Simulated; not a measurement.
**Pt12CO (slab): density, localisation and related maps**

Input

```
crystal:
  lattice:
    - [5.5555401168, 0.0, 0.0]
    - [0.0, 5.5555401168, 0.0]
    - [0.0, 0.0, 22.6346889238]
  atoms:
    - { symbol: Pt, position: [0.25, 0.25, 0.1767199016] }
    - { symbol: Pt, position: [0.25, 0.75, 0.1767199016] }
    - { symbol: Pt, position: [0.75, 0.25, 0.1767199016] }
    - { symbol: Pt, position: [0.75, 0.75, 0.1767199016] }
    - { symbol: Pt, position: [0.0, 0.0, 0.2625429564] }
    - { symbol: Pt, position: [0.0, 0.5, 0.2625429564] }
    - { symbol: Pt, position: [0.5, 0.0, 0.2625429564] }
    - { symbol: Pt, position: [0.5, 0.5, 0.2625429564] }
    - { symbol: Pt, position: [0.25, 0.25, 0.3483453627] }
    - { symbol: Pt, position: [0.25, 0.75, 0.3483453627] }
    - { symbol: Pt, position: [0.75, 0.25, 0.3483453627] }
    - { symbol: Pt, position: [0.75, 0.75, 0.3483453627] }
    - { symbol: O, position: [0.4166666667, 0.5, 0.4941392816] }
    - { symbol: C, position: [0.4166666667, 0.5, 0.5449462533] }
basis:
  ecutwfc: 420
kpoints:
  mp_grid: { grid: [5, 5, 1] }
hamiltonian:
  xc: pbe
  pseudopotentials: { kind: paw, paw: { folder: soft_1 } }
  dispersion: d3bj
scf:
  occupations: { method: gaussian, width: 0.1 }
output:
  forces: true
  eigenvalues: true
  write_density: true
  write_potential: true
  elf: true
  volumetric_format: npy
efield:
  axis: 3
  dipole_correction: true
  ramp_width: 0.04
```

Run with:

```sh
dft run input.yaml --threads 4 --pin off --max-ram 12288MiB --backend cpu --events-out ev --progress --plain --runs-dir out
```

A point of a scan over the structure, not its minimum; not relaxed (largest force 1.5 eV/Å); PAW files of the earlier set (soft_1).

Method: DFT PBE+D3(BJ), scalar-relativistic, plane waves, PAW.

Core electrons are frozen (PAW), and the valence fields are smoothed inside the atomic spheres.

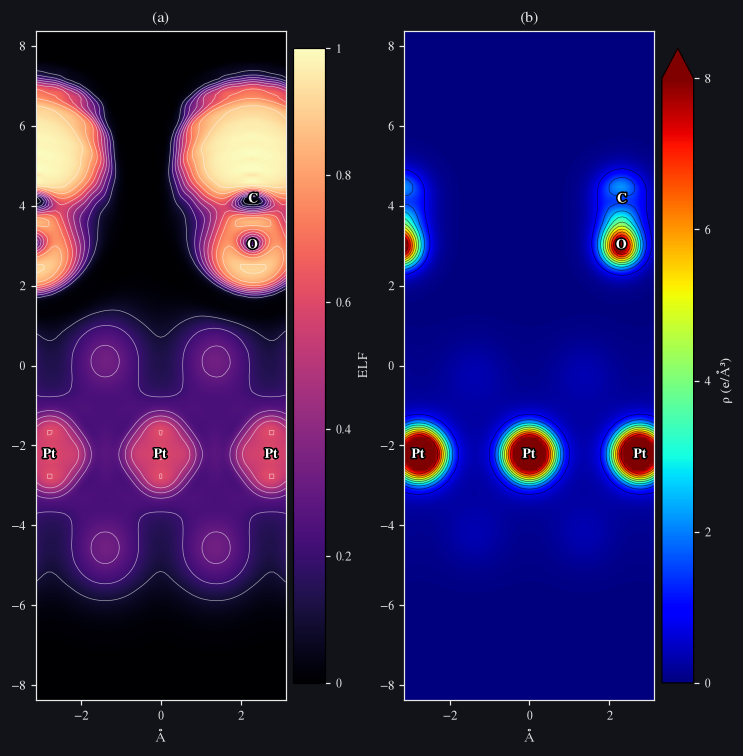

Figure 1. (a) ELF; (b) valence pseudo-density on the (010) plane of the calculation cell, a cut from vacuum to vacuum.

Question: What does the map show?

Answer: The section cuts through Pt, O and C sites.
C–O (1.15 Å): ρ is about 3.9 e/Å³ halfway; the ELF peaks at about 0.85 between the atoms.
Pt–Pt (2.78 Å): ρ is about 0.36 e/Å³ halfway; the ELF is about 0.25 at the midpoint (no shared electron pair shows on this line).
The density dies away to nearly zero in the vacuum.
The ELF also peaks beside O, away from the bonds: lone-pair regions.
The features right at Pt lie inside the PAW spheres, where the map follows smoothed inner orbitals and isn't to be read closely.

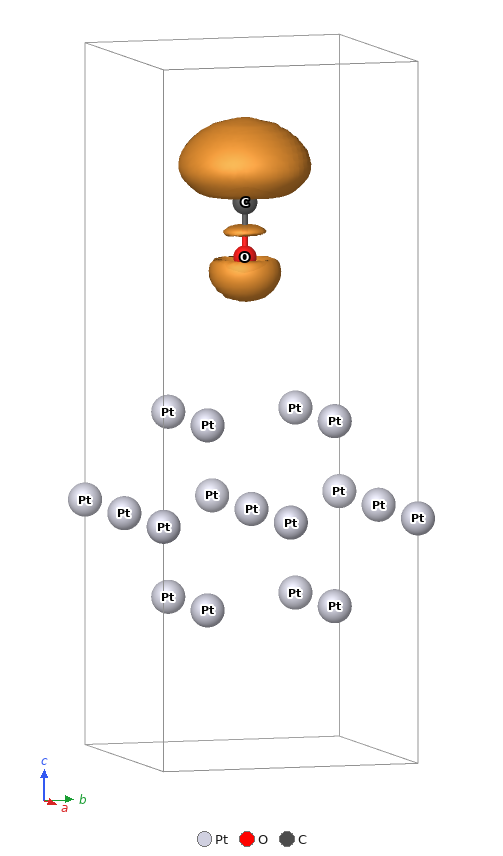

Figure 2. Isosurface of the electron localisation function at 0.8 (orange), seen slightly off an axis. Core shells and regions of very low density are left out. Sticks mark near contacts.

Question: Describe the localisation domains.

Answer: At this value the surface marks out one region between bonded C–O atoms, one lobe on C, pointing away from the bonds (lone pairs) and one lobe on O, pointing away from the bonds (lone pairs, which may merge into one lobe), counted in one cell of 14 atoms. Counts are for one cell; the picture repeats the cell along the surface. Profiles from the grid: Pt–Pt (2.76 Å): the ELF is about 0.30 at the midpoint (no localised pair shows between them).

Question: Does the calculation give a band gap?

Answer: It is gapless in this calculation (a metal or semimetal).

Cost: the PBE+D3(BJ) single point behind this (14 atoms in its input) took 36 s (wall time) on 4 threads of Arm Neoverse V2, with a peak memory of 2.2 GiB. The host was shared, so the time is rough. The program was a development build.
